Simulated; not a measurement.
# Ir (Fm-3m): ballistic conductance, part 3 of 3

Aim: how many channels does Ir (Fm-3m) offer at the Fermi level, and how does that depend on direction?

unnamed code; plane-wave DFT, LDA, PAW files; ballistic transport by layer matching (Landauer), zero bias.

So far. Step 6 (Current along the normal of (211)): The ballistic conductance of the lead is 2.0e15 S/m², 3.9 % over the 2.0e15 S/m² of the last finished run, no more than the error estimates, leads' steps apart, of 3.5 and 3.8 % together.

## Step 7: Figures of merit (continued)

Table of squared plasma energy, xx = yy = zz by chemical potential, zero at the neutral level:

```tsv
chemical potential (eV)	squared plasma energy, xx = yy = zz (eV²)
-1.4	109
-1.2	106
-1.0	106
-0.8	107
-0.6	109
-0.4	111
-0.2	114
0.0	116
0.2	118
0.4	118
0.6	117
0.8	108
1.0	90.2
1.2	81.1
1.4	78.1
```

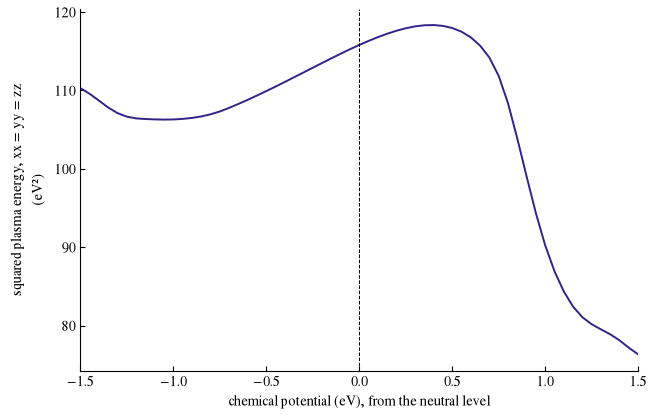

Squared plasma energy, xx = yy = zz against chemical potential.

The last column is rho x lambda for a spherical Fermi surface alone. Sharvin, by row:

```tsv
run	G per area (S/m²)	0.75 / (G per area) (Ω m²)
hkl100	2.07e15	3.63e-16
hkl110	2.05e15	3.66e-16
hkl111	1.95e15	3.84e-16
hkl211	2.03e15	3.70e-16
```

## Step 8: Current along the normal of (111), with changed settings

This step: plane-wave DFT, LDA, PAW files; ballistic transport by layer matching (Landauer), zero bias; changed: output.transmission.kmesh = [18, 18], output.transmission.kmesh = [18, 18].

System of this step: Ir. Symmetry: Fm-3m, No. 225, cubic system. The conventional cell has a = 3.831 Å, b = 3.831 Å, c = 3.831 Å, α = 90.00°, β = 90.00°, γ = 90.00°. Ir has 12 Ir at 2.71 Å nearest. built on the (1 1 1) plane.

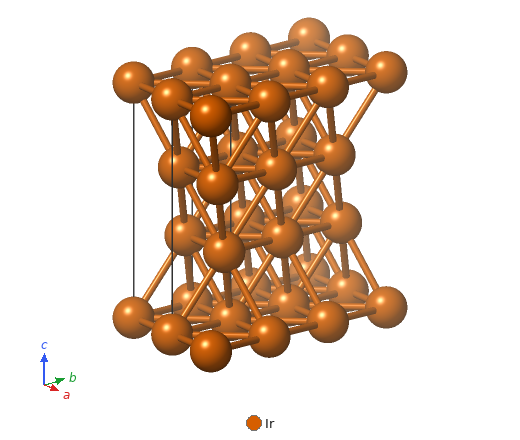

The cell of this step (iridium orange). 2×3×1 cells are drawn. Some periodic images of atoms are drawn too.

Input file input.yaml:

```yaml
crystal:
  lattice:
    - [2.7090675001, 0.0, 0.0]
    - [-1.35453375, 2.3461212756, 0.0]
    - [0.0, 0.0, 6.635833054]
  atoms:
    - { symbol: Ir, position: [0.0, 0.0, 0.0] }
    - { symbol: Ir, position: [0.3333333333, 0.6666666667, 0.3333333333] }
    - { symbol: Ir, position: [0.6666666667, 0.3333333333, 0.6666666667] }
hamiltonian:
  xc: lda
scf:
  occupations: { method: fermi_dirac, width: 0.1 }
kpoints:
  mp_grid: { grid: [17, 17, 6] }
output:
  transmission:
    leads: [[0, 0]]
    kmesh: [18, 18]
    e_range: [-0.27, 0.27]
    de: 0.036
```

Started as:

```bash
$ dft run input.yaml --threads 2 --pin off --max-ram 4096MiB --backend cpu --events-out ev --progress --plain --runs-dir out
```

Numbers of over 12 decimals in the logs are rounded to 6 here.

What it wrote:

```text
[...]
Crystal: 3 atoms, lattice volume = 42.176 Å³
Basis set: ecut = 420 eV, 845 PW (Γ)
Bands: 31, of which v1, the nominal top of the filled ones, is band 26 counted from 1 (25 counted from 0)
Symmetry: 36 space group operations
[...]
k-points: 180 of 1734
[...]
SCF iter   1: F=—  HF=-34990.211182 eV  |F-HF|=—  |Δ(HF+E_count)|=         —  Δρ=6.01e-3  dr2=2.54e-3  ethr=1.77e-3  ⟨swp⟩=5.1  Hψ=18923  notcnv=0
[...]
SCF iter   6: F=-34990.213609 eV  HF=-34990.213609 eV  |F-HF|=3.00e-9  |Δ(HF+E_count)|=   2.54e-8  Δρ=6.73e-6  dr2=1.01e-8  ethr=1.96e-10  ⟨swp⟩=2.0  Hψ=10037  notcnv=0
SCF 1 converged in 6 iterations: F = -34990.213609 eV  dr2 = 1.01e-8
[...]
transmission: 48 of 444 steps passed
transmission: 96 of 444 steps passed
[...]
transmission: 444 of 444 steps passed
SCF converged after 6 iterations
Free energy (F): -34990.213609 eV
[...]
Internal energy: -34990.127989 eV  (E = F + TS)
E sigma→0 (E₀):  -34990.170799 eV
Entropy (-TS):   -0.085619 eV (-28.540 meV/atom)
Fermi energy:    25.632952 eV
[...]
--- Band table (eV; the first three rows and the last of 180) ---
  k-point 0: bands = [... 22 lower, 22.1263, 22.1263, 24.4715, 24.4715, 25.4382, 25.4382, 25.4382, 25.4382, ... 1 higher]
  k-point 1: bands = [... 22 lower, 22.1206, 23.2521, 24.4309, 24.4309, 24.8735, 24.8735, 26.0065, 26.0065, ... 1 higher]
  k-point 2: bands = [... 22 lower, 22.1998, 24.3418, 24.3418, 24.3830, 24.4629, 24.4629, 26.4306, 26.4306, ... 1 higher]
  k-point 179: bands = [... 22 lower, 23.9078, 23.9078, 26.2248, 26.3849, 26.3849, 31.7904, 31.9210, 31.9210, ... 1 higher]
--- Transmission ---
  basis      : 55 plane waves across, 12 finite elements along
  points     : 37, standing for a mesh of 18 x 18
[...]
crystal 0  : Ir3, at the sites [0, 0], period 6.6358 Å: whole cells are its period
[...]
filled         : 49.8 meV under the level at which it is neutral
    channels       : 1.561728e0 a spin
[...]
slowest decay  : 0.0437 /Å at (0.3333, 0.3333)
```

It took 20 s on 2 threads of Intel Xeon 6975P-C (Granite Rapids), shared host; peak memory 0.48 GiB.

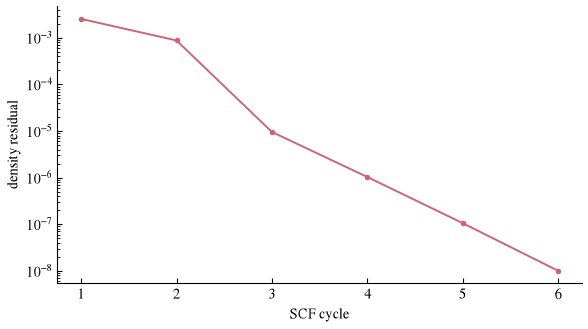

Residual by cycle in this run.

The run finished with changed settings (output.transmission.kmesh = [18, 18] and output.transmission.kmesh = [18, 18]); it serves as a test.

The two runs compared:

```tsv
quantity	this run	sound run	difference
ballistic conductance of the lead (S/m²)	1.875e15	1.954e15	-7.9e13
lead conductance per cell (G₀)	1.5384	1.6031	-0.0647
```

## Step 9: Summary of results

- Sharvin conductance along the normal of (100): 2.1e15 S/m²
- Sharvin conductance along the normal of (110): 2.1e15 S/m²
- Sharvin conductance along the normal of (111): 2.0e15 S/m²
- Sharvin conductance along the normal of (211): 2.0e15 S/m²
- DOS at the Fermi level per atom: 0.890 states/eV an atom
- r.m.s. Fermi speed: 8.4e5 m/s
- resistivity × relaxation time: 4.2e-22 Ω m s

**Reading.** Ir (Fm-3m) conducts ballistically at 2.0 to 2.1×10¹⁵ S/m², above copper's free-electron value, G0 k_F²/4π = 1.14×10¹⁵ S/m² for k_F = 1.36 Å⁻¹. The mean over these directions is 2.0×10¹⁵ S/m²; for a spherical Fermi surface 3/(4 G/A) would give ρλ = 3.7×10⁻¹⁶ Ω m², and narrow wires want a small ρλ. The best direction conducts 5.7 % more than the worst; with an error estimate of up to 5.1 % on each value, that isn't resolved. This Fermi surface has several sheets, so the spherical formula is a guide alone. With the measured resistivity, 4.7 µΩ cm at 273 K (CRC Handbook of Chemistry and Physics, 84th ed., 2003, Electrical Resistivity of Pure Metals), ρτ gives a relaxation time of 9.0 fs and a mean free path near 7.5 nm. A ballistic conductance counts channels; it says nothing of how often electrons scatter. Spin-orbit coupling is left out, which matters for Ir.

[Logs are printed without paths, hosts, clocks, repeated set-up lines and the standing remarks that a program may print on its own settings, such as how far it seeks lower states.]

[Hosts, paths, dates, database ids (printed as entryN), source tags and the programs' standing remarks are cut or masked in the printed files.]
